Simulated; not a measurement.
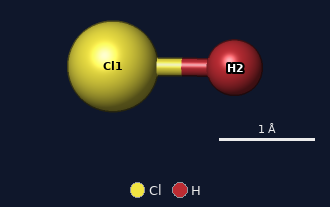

Figure 1. The input geometry (ball-and-stick view, seen on its broad side; atoms are numbered from 1 in the order of the input).

**HCl: geometry relaxation**

HCl, computed with RKS PBE0-D4/def2-TZVP.

Figures and captions count atoms from 1; the log counts them from 0 in places.

### The input
```yaml
crystal:
  periodic: [false, false, false]
  atoms:
    - {symbol: Cl, position_ang: [2.024273, 0.933790, -1.751124]}
    - {symbol: H, position_ang: [1.686921, 0.932426, -0.505296]}
basis:
  gaussian: {orbitals: def2-TZVP}
hamiltonian: {xc: pbe0, dispersion: d4}
relax: {f_tol: 0.005, max_steps: 200}
```

Machine: 8 threads of Arm Neoverse V1, 23 GiB of memory available, shared host.

Command:
```bash
dft run in.yaml --threads 8 --pin off --events-out ev --progress --plain --max-ram 19148MiB
```

### Output
```
Functional definition: PBE0
  name "PBE0"
  cite "Adamo & Barone, J. Chem. Phys. 110, 6158 (1999) doi:10.1063/1.478522"
  cite "Perdew, Burke & Ernzerhof, Phys. Rev. Lett. 77, 3865 (1996) doi:10.1103/PhysRevLett.77.3865"
  parent pbe
  parameter a = 0.25
  parameter kappa = 0.804
  parameter beta = 0.06672455060314922
  exchange = (1 - a)*pbe_x(kappa = kappa, mu = beta*pi^2/3) + a*exact_x
  correlation = pbe_c(beta = beta)
312 factors; their error is unknown
mean field evaluation 1: about -12535.0566 eV, gradient 9.4e0 eV
mean field evaluation 2: about -12535.1357 eV, gradient 8.8e0 eV
mean field evaluation 4: about -12535.2756 eV, gradient 2.2e-1 eV
mean field evaluation 8: about -12535.3142 eV, gradient 5.9e-4 eV
mean field -12535.31423318 eV, -460.6643013281 hartree, gradient 4.2e-5 eV, S^2 0.000000; 0 other end points of the search recorded, 0 dependent functions left out
the calculation of the forces begins
reference -12535.31424858 eV, -460.6643018943 hartree; 9, 9 occupied and 34, 34 virtual orbitals, 312 factors
relax step   1: F+E_penalty+E_count = -12535.31882037 eV  Δ(F+E_penalty+E_count) = +0.000e0 eV  max|allowed force component| = 3.579e-1 eV/Å  Δτ_max = 0.0000 Å  (20 SCF iters, accepted)
these checks for a lower state are left out or cut short: starts, cluster_reference, orbital_swaps, neighbouring_geometries, increment
312 factors; their error is unknown
mean field evaluation 16: about -12535.3161 eV, gradient 9.4e-6 eV
mean field -12535.31609419 eV, -460.6643697190 hartree, gradient 9.8e-6 eV, S^2 0.000000; 0 other end points of the search recorded, 0 dependent functions left out
the calculation of the forces begins
reference -12535.31610956 eV, -460.6643702838 hartree; 9, 9 occupied and 34, 34 virtual orbitals, 312 factors
relax step   2: F+E_penalty+E_count = -12535.32067584 eV  Δ(F+E_penalty+E_count) = -1.855e-3 eV  max|allowed force component| = 1.462e-1 eV/Å  Δτ_max = 0.0035 Å  (24 SCF iters, accepted)
these checks for a lower state are left out or cut short: starts, cluster_reference, orbital_swaps, neighbouring_geometries, increment
312 factors; their error is unknown
mean field -12535.31645834 eV, -460.6643831014 hartree, gradient 1.0e-5 eV, S^2 0.000000; 0 other end points of the search recorded, 0 dependent functions left out
the calculation of the forces begins
reference -12535.31647369 eV, -460.6643836653 hartree; 9, 9 occupied and 34, 34 virtual orbitals, 312 factors
relax step   3: F+E_penalty+E_count = -12535.32103618 eV  Δ(F+E_penalty+E_count) = -3.603e-4 eV  max|allowed force component| = 2.862e-3 eV/Å  Δτ_max = 0.0024 Å  (25 SCF iters, accepted)
312 factors; their error is unknown
mean field evaluation 32: about -12535.1426 eV, gradient 8.7e0 eV
```

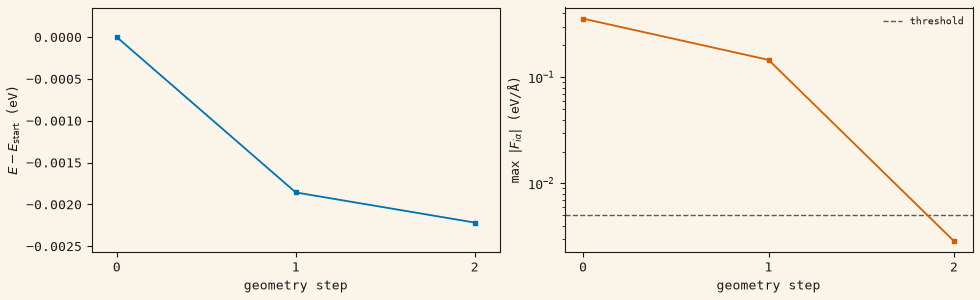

Figure 2. Progress of the relaxation, step by step (the first geometry is step 0 here and step 1 in the log). The largest moves after the best rigid fit, 0.006 Å, are those of Cl1 and H2. Largest moves by element: H 0.006 Å, Cl 0.006 Å. Distances before and after: Cl1–H2 1.291 → 1.279 Å. After 2 geometry steps the energy has fallen by 0.002 eV. The largest force component goes from 0.36 to 0.0029 eV/Å. (Atoms are counted from 1 in the order of the input.)

```
mean field -12535.31645834 eV, -460.6643831014 hartree, gradient 1.0e-5 eV, S^2 0.000000; 1 other end points of the search recorded, 0 dependent functions left out
the calculation of the forces begins
reference -12535.31647369 eV, -460.6643836653 hartree; 9, 9 occupied and 34, 34 virtual orbitals, 312 factors
Total energy: -12535.32105152 eV, -460.6645518977 hartree
Atom 0 at     2.022715     0.933784    -1.745372 Å, force     0.000775     0.000003    -0.002862 eV/Å
Atom 1 at     1.688479     0.932432    -0.511048 Å, force    -0.000775    -0.000003     0.002862 eV/Å
Dipole moment:    -0.068635    -0.000278     0.253467 e Å
```

### Trajectory as extended XYZ (Å, eV, eV/Å), 3 frames, from step=1 to step=3
```
2
Properties=species:S:1:pos:R:3:forces:R:3 step=1 energy=-12535.31882
Cl    2.0243    0.9338   -1.7511   -0.0969  -0.0004   0.3579
H     1.6869    0.9324   -0.5053    0.0969   0.0004  -0.3579
2
Properties=species:S:1:pos:R:3:forces:R:3 step=2 energy=-12535.32068
Cl    2.0233    0.9338   -1.7477   -0.0396  -0.0002   0.1462
H     1.6878    0.9324   -0.5087    0.0396   0.0002  -0.1462
2
Properties=species:S:1:pos:R:3:forces:R:3 step=3 energy=-12535.32104
Cl    2.0227    0.9338   -1.7454    0.0008   0.0000  -0.0029
H     1.6885    0.9324   -0.5110   -0.0008   0.0000   0.0029
```

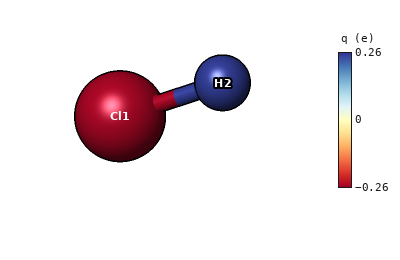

Figure 3. Mulliken charges, as the colour of each atom (ball-and-stick view, seen at a tilt; atoms are numbered from 1 in the order of the input). By element: Cl −0.25 and H +0.25 e.

### Key numbers

| quantity | value |
| --- | --- |
| outcome | converged |
| total energy | −12535.3211 eV |
| mean-field energy | −12535.3165 eV |
| dispersion energy | −0.0046 eV |
| SCF solution under orbital rotations | stable |
| largest force (length of the vector) at the end | 0.003 eV/Å |
| dipole moment | 1.26 D |
| peak memory | 0.56 GiB |

The PBE0-D4/def2-TZVP relaxation behind this (2 atoms in its input) took 0.4 s (wall time) on 8 threads of Arm Neoverse V1. The machine was shared, and the program was a development build.
